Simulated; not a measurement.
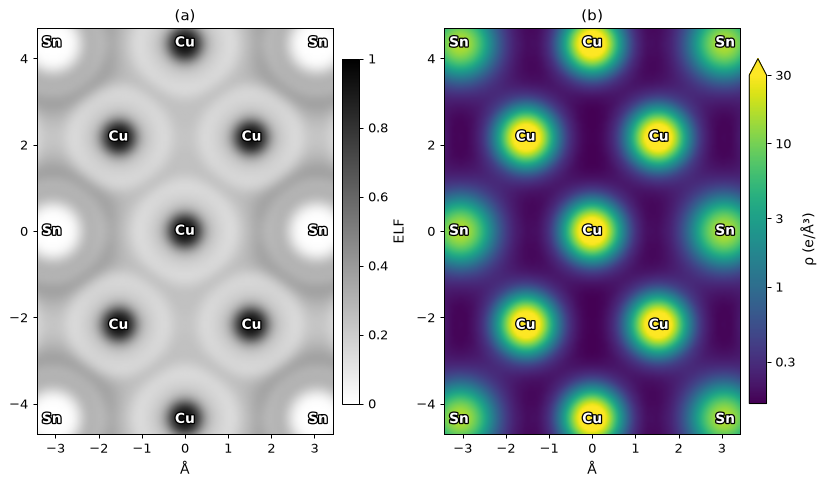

Figure. Cu₃Sn. (a) electron localisation function; (b) valence electron density on the (110) plane of the conventional cell.

Space group Fm-3m; a structure from a database of computed crystals, not necessarily the ambient phase; computed pressure about −6 GPa in this cell.

All numbers below come from Kohn-Sham DFT of a periodic cell, PBEsol, built-in PAW.

Core electrons are frozen (PAW), and the valence fields are smoothed inside the atomic spheres.

### Read the bonding off the picture.

- The section cuts through Sn and Cu sites.
- Cu–Sn (2.67 Å): ρ at the midpoint is about 0.29 e/Å³; the ELF is about 0.35 at the midpoint.
- Cu–Cu (2.67 Å): ρ is about 0.22 e/Å³ halfway; the ELF is about 0.25 at the midpoint: no localised pair shows between them.
- Between the atoms the lowest density in this plane is 0.15 e/Å³.
- The features right at Cu lie inside the PAW spheres, where the map follows smoothed inner orbitals and isn't to be read closely.

### Does the calculation make it a metal, or give it a gap?

It is gapless in this calculation (a metal or semimetal).

Timing: the PBEsol relaxation behind this (4 atoms in its input) took 1.9 s on 2 threads of Arm Neoverse V1, with a peak memory of 0.36 GiB. The command was `dft run input.yaml --threads 2 --pin off --max-ram 5632MiB --backend cpu --events-out ev --progress --plain --runs-dir out`. The host was shared with other jobs. The program was a development build.
